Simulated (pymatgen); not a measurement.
# What a change of the lattice constants does to the lines of MgFe₂O₄

MgFe₂O₄ (space group C2/m, No. 12), with a = 10.707 Å, b = 3.384 Å, c = 5.066 Å and β = 105.5° (computed by DFT). Kinematic patterns for Co Kα₁ radiation (1.7890 Å), computed for this cell and for copies with all axes scaled by −1.0 % and +1.0 %.

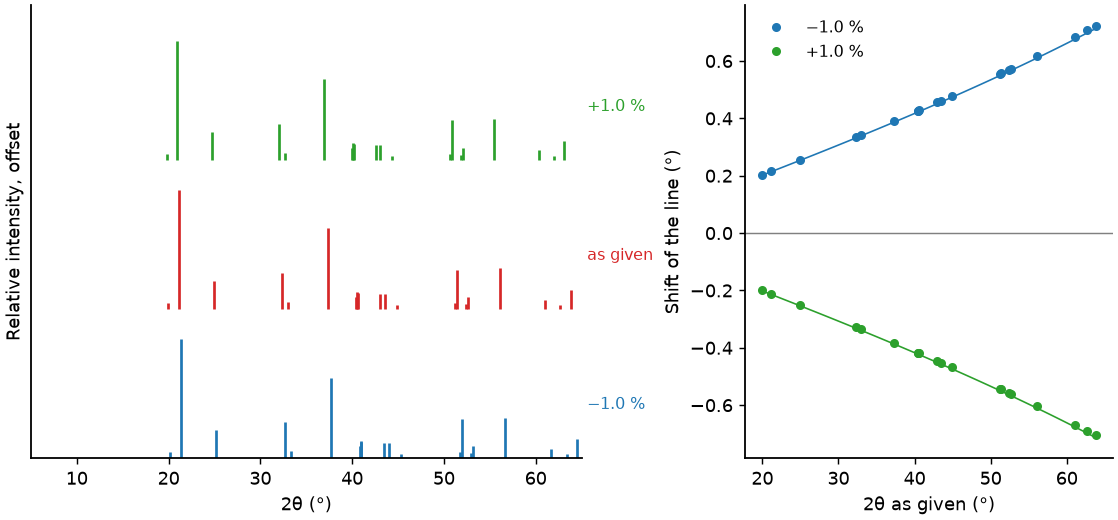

When every axis shrinks by 1.0 %, (200) at 19.97° moves by 0.20° and (020) at 63.82° by 0.72°. Differentiating Bragg's law gives Δ(2θ) = −2 tan θ · Δd/d (the curves on the right), so the same strain shifts lines at high angles most. That's why lattice constants are best taken from them. The run says nothing on whether this crystal structure is the stable one.

Wall times of the underlying runs (pymatgen, X-ray powder pattern, MgFe2O4): 3 runs, 2.7 to 4.3 s each, on 1 thread of Arm Neoverse N1, shared host.
